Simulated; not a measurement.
# Kohn anomalies in ScAg (Pm-3m)

Does ScAg (Pm-3m) have a Kohn anomaly or a soft branch that a wide smearing hides?

Method: DFT PBEsol, scalar-relativistic, plane waves, PAW; PAW set soft_1.

## 1. Set-up

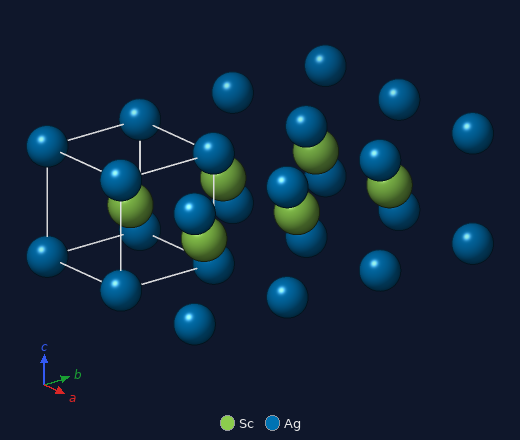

The starting structure, seen from a free direction (scandium green, silver blue). 2×3×1 cells are drawn. Some periodic images of atoms are drawn too.

## 2. Relaxing cell and atoms

Lattice constant and positions set the bands and the force constants, so the cell is relaxed first.

input.yaml reads:

```yaml
crystal:
  lattice:
    - [3.412, 0.0, 0.0]
    - [0.0, 3.412, 0.0]
    - [0.0, 0.0, 3.412]
  atoms:
    - { symbol: Sc, position: [0.5, 0.5, 0.5] }
    - { symbol: Ag, position: [0.0, 0.0, 0.0] }
kpoints:
  mp_grid: { grid: [8, 8, 8] }
hamiltonian:
  xc: pbesol
  pseudopotentials: { kind: paw, paw: { folder: soft_1 }, xc_functional: pbe }
scf:
  occupations: { method: gaussian, width: 0.1 }
output:
  forces: true
  stress: true
  eigenvalues: true
  write_density: true
  write_potential: true
  elf: true
  volumetric_format: npy
relax:
  adjacent_minimum: "off"
  f_tol: 0.005
  max_steps: 80
  cell: { stress_tol: 0.05 }
```

The run is started by

```sh
> dft run input.yaml --threads 4 --pin off --max-ram 12288MiB --backend cpu --events-out ev --progress --plain --runs-dir out
```

Numbers of over 12 decimals in the logs are rounded to 6 here.

The log of the run:

```text
[the first part of the log is left out]
  E_xc         = -243.832163
  E_vxc        = -306.883730  (∫ρ·V_xc dr)
  E_paw        = -4852.914404  (= ΣΔE_a)
  E_vpaw       = -669.771296  (= ΣTr[D̂ρ^β])
  E_aug_tail   = 0.000416  (compensation charges beyond the density's cutoff)
  E_ewald      = -3626.782315
  E_core_change = 0.451765  (= ΣΔE_core)
  E_smearing   = -0.008160  (= −TS)
  E_closure    = -0.000000  (closes the sum)
  Σ components = -9634.303225   (vs F -9634.303225, Δ=0.00e0)
--- Forces (eV/Å), atoms counted from 1 ---
  atom   1  Sc    -0.00000000    -0.00000000    -0.00000000
  atom   2  Ag     0.00000000    -0.00000000     0.00000000
  max |Σ_I F_I| component: 4.14e-30 eV/Å
--- Stress (GPa, compression-positive) ---
       -0.002230       0.000000       0.000000
        0.000000      -0.002230      -0.000000
        0.000000      -0.000000      -0.002230
  P = ⅓ Tr σ = -0.0022 GPa (-0.022 kbar)
--- Band table (eV; the first three rows and the last of 35) ---
  k-point 0: bands = ["-78.7301", "-42.1849", "-42.1849", "-42.1849", "-35.9302", "-14.5608", "-14.5608", "-14.5608", "6.8838", "8.0471", "8.0471", "9.1261", "9.1261", "9.1261", "14.4305", "14.4305", "16.6482", "16.6482", "16.6482"]
  k-point 1: bands = ["-78.7301", "-42.1868", "-42.1848", "-42.1848", "-35.9280", "-14.5853", "-14.5593", "-14.5593", "7.1257", "8.0947", "8.1548", "9.0918", "9.0918", "9.1444", "14.3602", "14.4115", "16.2847", "16.2847", "16.6108"]
  k-point 2: bands = ["-78.7299", "-42.1913", "-42.1844", "-42.1844", "-35.9228", "-14.6440", "-14.5554", "-14.5554", "7.7493", "8.2145", "8.5107", "9.0107", "9.0107", "9.1892", "14.0358", "14.1839", "15.6470", "15.6470", "16.5201"]
  k-point 34: bands = ["-78.7287", "-42.1949", "-42.1949", "-42.1949", "-35.8906", "-14.6870", "-14.6870", "-14.6870", "8.3871", "8.3871", "8.3871", "9.7087", "9.7087", "12.5720", "12.5720", "12.5720", "17.1867", "17.1867", "17.6541"]
--- Relaxed structure (4 steps of the walk, 4 accepted, 1 SCFs on fresh bases) ---
  F+E_penalty+E_count = -9634.30322499 eV   max|allowed force component| = 2.136e-30 eV/Å   (the final SCF, on the basis selected at the relaxed cell)
  cell:  # Å, volume = 38.6262 Å³
    - [3.380341, 0, 0]
    - [0, 3.380341, 0.0]
    - [0, 0.0, 3.380341]
  atoms:
    - { symbol: Sc, position: [0.5, 0.5, 0.5] }
    - { symbol: Ag, position: [0.0, 0, 0] }
```

It took 2.3 s on 4 threads of Arm Neoverse V2, shared host; peak memory 0.35 GiB.

The steps of the relaxation:

| step | energy less that of the first step (eV) | largest force component (eV/Å) | pressure (GPa) | volume (Å³) |
| --- | --- | --- | --- | --- |
| 1 | 0.0000 | 0.0000 | -2.43 | 39.72 |
| 2 | -0.0017 | 0.0000 | 2.47 | 37.66 |
| 3 | -0.0087 | 0.0000 | -0.12 | 38.67 |
| 4 | -0.0088 | 0.0000 | -0.01 | 38.63 |
| 5 | -0.0085 | 0.0000 | 0.00 | 38.63 |

The log counts 1 steps on a newly chosen plane-wave basis, not all of them marked here; energy and pressure can jump at such steps.

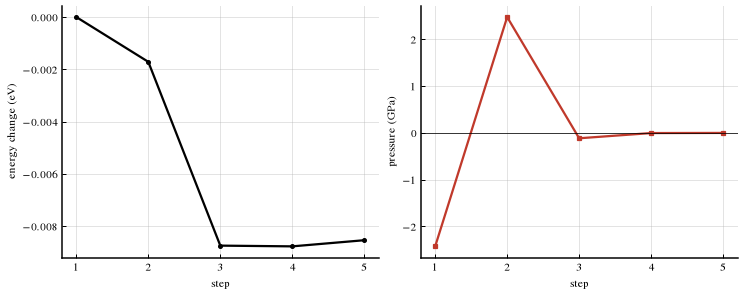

Energy and pressure along the relaxation.

| conventional cell, symmetrised | before | after | change |
| --- | --- | --- | --- |
| a (Å) | 3.412 | 3.380 | -0.9 % |
| b (Å) | 3.412 | 3.380 | -0.9 % |
| c (Å) | 3.412 | 3.380 | -0.9 % |
| volume (Å³/atom) | 19.86 | 19.31 | -2.8 % |

Final coordinates:

```xyz
2
Lattice="3.3803 0.0000 0.0000 0.0000 3.3803 0.0000 0.0000 0.0000 3.3803" Properties=species:S:1:pos:R:3 pbc="T T T"
Sc    1.6902    1.6902    1.6902
Ag    0.0000    0.0000    0.0000
```

Numbers from this step:

| Item | Value |
| --- | --- |
| pressure | -0.002230 GPa |
| volume per atom | 19.31 Å³/atom |
| metallic on mesh | yes |
| gap on the k-mesh | 0 eV |

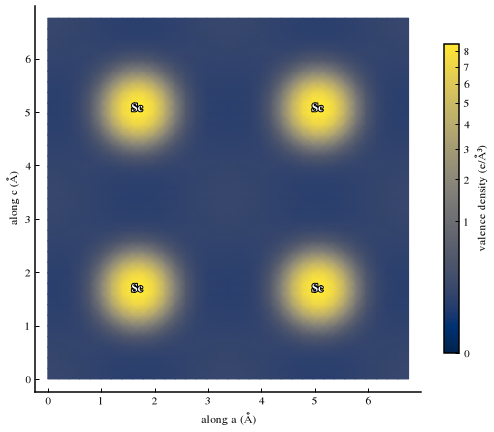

Valence density in the ac plane at fractional y = 0.500, with atoms of Sc within 0.2 Å of it. It is the smooth field of the valence electrons, not physical close to the nuclei. The colour scale is stretched toward low values.

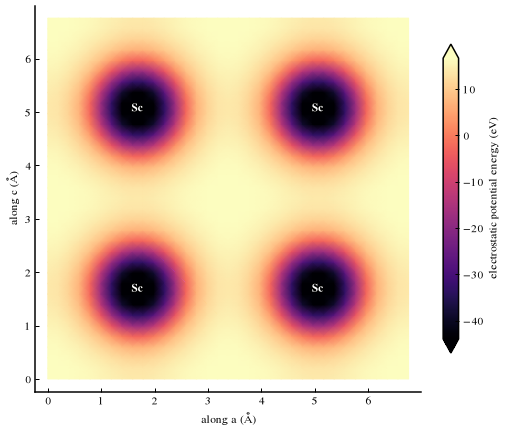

Electrostatic potential energy in the ac plane at fractional y = 0.500, with atoms of Sc within 0.2 Å of it. With pseudopotentials it is smooth inside the atoms' cores, unlike the true potential.

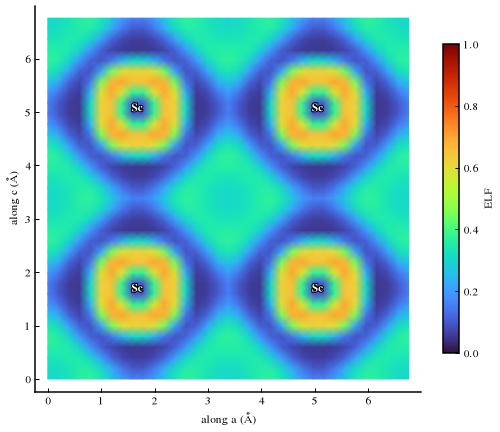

ELF in the ac plane at fractional y = 0.500, with atoms of Sc within 0.2 Å of it. It is the smooth field of the valence electrons, not physical close to the nuclei.

The largest force is now zero by symmetry and the largest stress component 0.0022 GPa, small enough for phonons.

## 3. Wavevectors along a line: Fermi–Dirac smearing of 0.1 eV

Each wavevector is solved by itself, so no interpolation smooths a dip of the branch.

input.yaml reads:

```yaml
crystal:
  lattice:
    - [3.3803412408, 0.0, 0.0]
    - [0.0, 3.3803412408, 0.0]
    - [0.0, 0.0, 3.3803412408]
  atoms:
    - { symbol: Sc, position: [0.5, 0.5, 0.5] }
    - { symbol: Ag, position: [0.0, 0.0, 0.0] }
kpoints:
  mp_grid: { grid: [16, 16, 16] }
hamiltonian:
  xc: pbesol
  pseudopotentials: { kind: paw, paw: { folder: soft_1 }, xc_functional: pbe }
scf:
  occupations: { method: fermi_dirac, width: 0.1 }
output:
  eigenvalues: true
phonons:
  method: dfpt
  qpoints:
    - [0, 0, 0]
    - [0.0, 0.0625, 0.0]
    - [0.0, 0.1875, 0.0]
    - [0.0, 0.3125, 0.0]
    - [0.0, 0.4375, 0.0]
```

The log of the run:

```text
[...]
Crystal: 2 atoms, lattice volume = 38.626 Å³
Basis set: ecut = 420 eV, 739 PW (Γ), exchange–correlation on 48×48×48 points (8 copies of the dense FFT grid, shifted against one another)
Bands: 19, of which v1, the nominal top of the filled ones, is band 15 counted from 1 (14 counted from 0)
Symmetry: 48 space group operations
k-points: 165 of 4096
[...]
SCF iter   1: F=—  HF=-9637.469234 eV  |F-HF|=—  |Δ(HF+E_count)|=         —  Δρ=2.04e-1  dr2=2.35e1  ethr=3.10e-3  ⟨swp⟩=4.2  Hψ=11564  notcnv=0
[...]
SCF iter  10: F=-9634.316434 eV  HF=-9634.316434 eV  |F-HF|=0.00e0  |Δ(HF+E_count)|=  7.93e-10  Δρ=7.46e-8  dr2=4.18e-12  ethr=1.00e-12  ⟨swp⟩=4.1  Hψ=15154  notcnv=0
SCF 1 converged in 10 iterations: F = -9634.316434 eV  dr2 = 4.18e-12
[...]
NSCF: frozen V_eff on 165 k-points
[...]
DFPT response loops at q = (0, 0, 0) (fractional): preconditioner auto → Kerker (q_TF=auto, 2.616 Å⁻¹) (partly filled bands, converged f_vac=0.000); β = 1.00, the filter's whole step (`scf.mixing.beta` (0.50) is not read by the response loops under this deck's `scf.mixing.preconditioner`; to damp them name `kerker` or `kerker_dos`, under which they read `scf.mixing.beta`, and type it under 1.00, their step now; both keys bind the ground state too); Broyden in place of MSR1
[...]
SCF converged after 10 iterations
Free energy (F): -9634.316434 eV
[...]
Internal energy: -9634.259000 eV  (E = F + TS)
E sigma→0 (E₀):  -9634.287717 eV
Entropy (-TS):   -0.057434 eV (-28.717 meV/atom)
Fermi energy:    13.876917 eV
[...]
--- Band table (eV; the first three rows and the last of 165) ---
  k-point 0: bands = [... 11 lower, 9.1276, 9.1276, 9.1276, 14.4492, 14.4492, 16.6770, 16.6770, 16.6770]
  k-point 1: bands = [... 11 lower, 9.1186, 9.1186, 9.1323, 14.4310, 14.4488, 16.5722, 16.5722, 16.6673]
  k-point 2: bands = [... 11 lower, 9.0932, 9.0932, 9.1458, 14.3788, 14.4290, 16.3109, 16.3109, 16.6396]
  k-point 164: bands = [... 11 lower, 9.7102, 9.7102, 12.5825, 12.5825, 12.5825, 17.2166, 17.2166, 17.6494]
--- Phonons (Γ-DFPT): 2 representative perturbations + reference (Σ response iterations 6) ---
  ASR residual: 1.821e-3 → 0.000e0 eV/Å²; symmetrization residual: 4.735e-7 eV/Å²
  ASR residual per site (eV/Å²): 1.82e-3 4.78e-5
  Γ frequencies (cm⁻¹): 0.00 0.00 0.00 168.97 168.97 168.97
  non-analytic LO–TO correction: not included (Born effective charges unavailable; polar crystals: no LO–TO splitting at Γ)
--- Phonons (arbitrary-q DFPT): 5 explicit q-points ---
  q = [0, 0, 0] (of the zone-centre solve; hermiticity 2.84e-7, symmetrization 3.21e-11): -0.00 0.00 0.00 168.97 168.97 168.97
  q = [0, 0.0625, 0] (4 solved perturbations in 4032 linear systems a pass and spin channel, the states on 1296 of 4096 k-point pairs; hermiticity 8.36e-7, symmetrization 7.19e-11): 16.78 16.78 25.64 168.45 168.45 170.24
[...]
sum rule: each row above includes the acoustic sum rule's correction from the zone centre's row sums; it moved no ω² by more than (3.32 cm⁻¹)²
```

Run time: 3.9 min. Hardware: 4 threads; peak memory 2.4 GiB; 15 min of CPU time.

In the SCF lines HF is the Harris–Foulkes energy and dr2 the Hartree energy of the density residual, in eV; the loop may stop once dr2 is under the threshold and the program's other checks hold. Hψ counts applications of the Hamiltonian.

Each wavevector solved by linear response. Table of frequency by |q| along the line:

| \|q\| along the line (Å⁻¹) | mode 1 (cm⁻¹) | mode 2 (cm⁻¹) | mode 3 (cm⁻¹) | mode 4 = mode 5 (cm⁻¹) | mode 6 (cm⁻¹) |
| --- | --- | --- | --- | --- | --- |
| 0.000 | 0 | 0 | 0 | 169 | 169 |
| 0.116 | 16.8 | 16.8 | 25.6 | 168 | 170 |
| 0.348 | 49.0 | 49.0 | 67.6 | 165 | 182 |
| 0.581 | 74.8 | 74.8 | 85.8 | 158 | 204 |
| 0.813 | 86.9 | 90.5 | 90.5 | 151 | 222 |

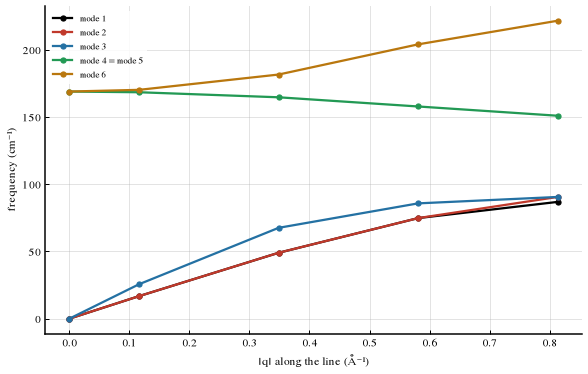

Frequency against |q| along the line.

## 4. Phonons along a line: Fermi–Dirac smearing of 0.25 eV

The smearing blurs the Fermi surface that screens the phonons; a Fermi–Dirac width is an electronic temperature.

Edit input.yaml of step 3 so:

```diff
@@ -14,3 +14,3 @@
 scf:
-  occupations: { method: fermi_dirac, width: 0.1 }
+  occupations: { method: fermi_dirac, width: 0.25 }
 output:
```

Wider smearing eases the sum over k-points of a metal but moves the result away from its zero-temperature value.

The log of the run:

```text
band count auto-derived: 20 (N_el = 30.0; filled up to band 15; 19 by the electrons, moments and atoms)
[...]
Crystal: 2 atoms, lattice volume = 38.626 Å³
Basis set: ecut = 420 eV, 739 PW (Γ), exchange–correlation on 48×48×48 points (8 copies of the dense FFT grid, shifted against one another)
Bands: 20, of which v1, the nominal top of the filled ones, is band 15 counted from 1 (14 counted from 0)
Symmetry: 48 space group operations
k-points: 165 of 4096
[...]
SCF iter   1: F=—  HF=-9637.725181 eV  |F-HF|=—  |Δ(HF+E_count)|=         —  Δρ=2.09e-1  dr2=2.51e1  ethr=3.10e-3  ⟨swp⟩=4.8  Hψ=27034  notcnv=0
automatic band count: the SCF goes on with 25 bands, as 20 were too few: they end inside the smearing window of the response
[...]
SCF iter   2: F=—  HF=-9636.280003 eV  |F-HF|=—  |Δ(HF+E_count)|=    1.45e0  Δρ=1.41e-1  dr2=1.23e1  ethr=3.10e-3  ⟨swp⟩=2.1  Hψ=7749  notcnv=0  defer=59
[...]
SCF iter  10: F=-9634.475570 eV  HF=-9634.475570 eV  |F-HF|=5.46e-12  |Δ(HF+E_count)|=  3.27e-10  Δρ=8.40e-8  dr2=4.39e-12  ethr=1.00e-12  ⟨swp⟩=6.0  Hψ=17404  notcnv=0
SCF 1 converged in 10 iterations: F = -9634.475570 eV  dr2 = 4.39e-12
[...]
SCF converged after 10 iterations
Free energy (F): -9634.475570 eV
[...]
Internal energy: -9634.099606 eV  (E = F + TS)
E sigma→0 (E₀):  -9634.287588 eV
Entropy (-TS):   -0.375964 eV (-187.982 meV/atom)
Fermi energy:    13.838992 eV
[...]
--- Band table (eV; the first three rows and the last of 165) ---
  k-point 0: bands = [... 11 lower, 9.1029, 9.1029, 9.1029, 14.5071, 14.5071, 16.7693, 16.7693, 16.7693, ... 6 higher]
  k-point 1: bands = [... 11 lower, 9.0939, 9.0939, 9.1076, 14.4891, 14.5058, 16.6617, 16.6617, 16.7596, ... 6 higher]
  k-point 2: bands = [... 11 lower, 9.0684, 9.0684, 9.1209, 14.4373, 14.4826, 16.3950, 16.3950, 16.7321, ... 6 higher]
  k-point 164: bands = [... 11 lower, 9.6817, 9.6817, 12.6158, 12.6158, 12.6158, 17.3149, 17.3149, 17.6257, ... 6 higher]
[...]
ASR residual: 6.579e-3 → 0.000e0 eV/Å²; symmetrization residual: 1.073e-6 eV/Å²
  ASR residual per site (eV/Å²): 6.58e-3 3.43e-4
  Γ frequencies (cm⁻¹): 0.00 0.00 0.00 171.02 171.02 171.02
[...]
--- Phonons (arbitrary-q DFPT): 5 explicit q-points ---
[...]
```

Run time: 4.4 min. Hardware: 4 threads; peak memory 2.7 GiB; 17 min of CPU time.

Each wavevector solved by linear response. Table of frequency by |q| along the line:

| \|q\| along the line (Å⁻¹) | mode 1 (cm⁻¹) | mode 2 (cm⁻¹) | mode 3 (cm⁻¹) | mode 4 = mode 5 (cm⁻¹) | mode 6 (cm⁻¹) |
| --- | --- | --- | --- | --- | --- |
| 0.000 | 0 | 0 | 0 | 171 | 171 |
| 0.116 | 16.8 | 16.8 | 25.1 | 170 | 172 |
| 0.348 | 49.0 | 49.0 | 66.2 | 167 | 182 |
| 0.581 | 75.5 | 75.5 | 84.2 | 160 | 202 |
| 0.813 | 86.7 | 91.8 | 91.8 | 154 | 220 |

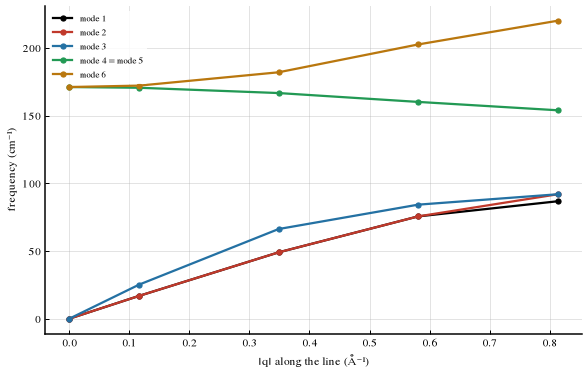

Frequency, plotted against |q| along the line.

Against step 3 (now smearing width 0.25 eV), the free energy moves by -79.6 meV an atom.

## 5. Wavevectors along a line: Fermi–Dirac smearing of 0.04 eV

Each wavevector is solved by itself, so no interpolation smooths a dip of the branch.

Edit input.yaml of step 4 so:

```diff
@@ -14,3 +14,3 @@
 scf:
-  occupations: { method: fermi_dirac, width: 0.25 }
+  occupations: { method: fermi_dirac, width: 0.04 }
 output:
```

Narrower smearing comes nearer the zero-temperature value but asks more of the mesh.

The log of the run:

```text
[...]
Crystal: 2 atoms, lattice volume = 38.626 Å³
Basis set: ecut = 420 eV, 739 PW (Γ), exchange–correlation on 48×48×48 points (8 copies of the dense FFT grid, shifted against one another)
Bands: 19, of which v1, the nominal top of the filled ones, is band 15 counted from 1 (14 counted from 0)
Symmetry: 48 space group operations
k-points: 165 of 4096
[...]
SCF iter   1: F=—  HF=-9637.428262 eV  |F-HF|=—  |Δ(HF+E_count)|=         —  Δρ=2.03e-1  dr2=2.31e1  ethr=3.10e-3  ⟨swp⟩=3.6  Hψ=12030  notcnv=0
[...]
SCF iter  11: F=-9634.293913 eV  HF=-9634.293913 eV  |F-HF|=1.82e-12  |Δ(HF+E_count)|=  9.09e-12  Δρ=3.90e-9  dr2=2.75e-15  ethr=1.00e-12  ⟨swp⟩=5.0  Hψ=11469  notcnv=0
SCF 1 converged in 11 iterations: F = -9634.293913 eV  dr2 = 2.75e-15
[...]
SCF converged after 11 iterations
Free energy (F): -9634.293913 eV
[...]
Internal energy: -9634.286210 eV  (E = F + TS)
E sigma→0 (E₀):  -9634.290061 eV
Entropy (-TS):   -0.007703 eV (-3.851 meV/atom)
Fermi energy:    13.892005 eV
[...]
--- Band table (eV; the first three rows and the last of 165) ---
  k-point 0: bands = [... 11 lower, 9.1348, 9.1348, 9.1348, 14.4381, 14.4381, 16.6585, 16.6585, 16.6585]
  k-point 1: bands = [... 11 lower, 9.1259, 9.1259, 9.1396, 14.4199, 14.4378, 16.5542, 16.5542, 16.6488]
  k-point 2: bands = [... 11 lower, 9.1005, 9.1005, 9.1531, 14.3675, 14.4187, 16.2940, 16.2940, 16.6211]
  k-point 164: bands = [... 11 lower, 9.7183, 9.7183, 12.5758, 12.5758, 12.5758, 17.1972, 17.1972, 17.6552]
[...]
ASR residual: 3.792e-4 → 0.000e0 eV/Å²; symmetrization residual: 6.496e-7 eV/Å²
  ASR residual per site (eV/Å²): 3.79e-4 5.71e-5
  Γ frequencies (cm⁻¹): 0.00 0.00 0.00 168.07 168.07 168.07
[...]
--- Phonons (arbitrary-q DFPT): 5 explicit q-points ---
[...]
```

The job ended after 3.7 min (4 threads; peak memory 2.4 GiB).

[end of part 1 of 2]

[Logs are printed without paths, hosts, clocks, repeated set-up lines and the standing remarks that a program may print on its own settings, such as how far it seeks lower states.]

[Hosts, paths, dates, database ids (printed as entryN), source tags and the programs' standing remarks are cut or masked in the printed files.]
